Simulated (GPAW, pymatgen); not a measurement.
# Lattice constants of Sn: measured and computed

Sn in the tetragonal space group I4₁/amd; a = 5.832 Å and c = 3.182 Å, as measured (doi:10.1039/c6dt01074a). The cell and the atoms were relaxed at zero pressure with three functionals in GPAW.

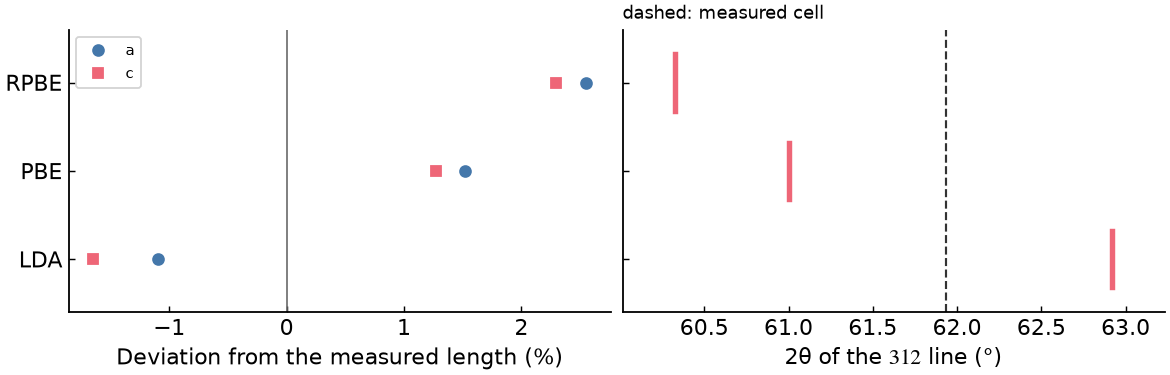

The volume deviates by −3.8 % with LDA, the smallest cell, to +7.6 % with RPBE, the largest. In a powder pattern that matters: with X-rays of 1.2398 Å the (312) line stands at 61.93° for the measured cell and between 60.33° and 62.92° for the computed ones. The computed cells leave out thermal expansion and zero-point motion, which usually make a real cell slightly larger; it was measured at 298 K.

| functional | a (Å) | c (Å) | volume (%) |
| --- | --- | --- | --- |
| measured | 5.832 | 3.182 |  |
| LDA | 5.769 | 3.130 | −3.8 |
| PBE | 5.921 | 3.223 | +4.4 |
| RPBE | 5.981 | 3.255 | +7.6 |

What the underlying runs cost (Sn), on shared hosts:

| program | run | level | atoms | k-mesh | cutoff | hardware | wall time |
| --- | --- | --- | --- | --- | --- | --- | --- |
| pymatgen | X-ray powder pattern | – | – | – | – | 4 threads of Arm Neoverse V2 | 1.8 s |
| GPAW | relaxation | LDA | 2 | 12×12×12 | 700 eV | 4 MPI ranks of Arm Neoverse V1 | 3.2 min |
| GPAW | relaxation | PBE | 2 | 12×12×12 | 700 eV | 4 MPI ranks of Arm Neoverse V1 | 2.1 min |
| GPAW | relaxation | RPBE | 2 | 12×12×12 | 700 eV | 4 MPI ranks of Arm Neoverse V1 | 2.7 min |
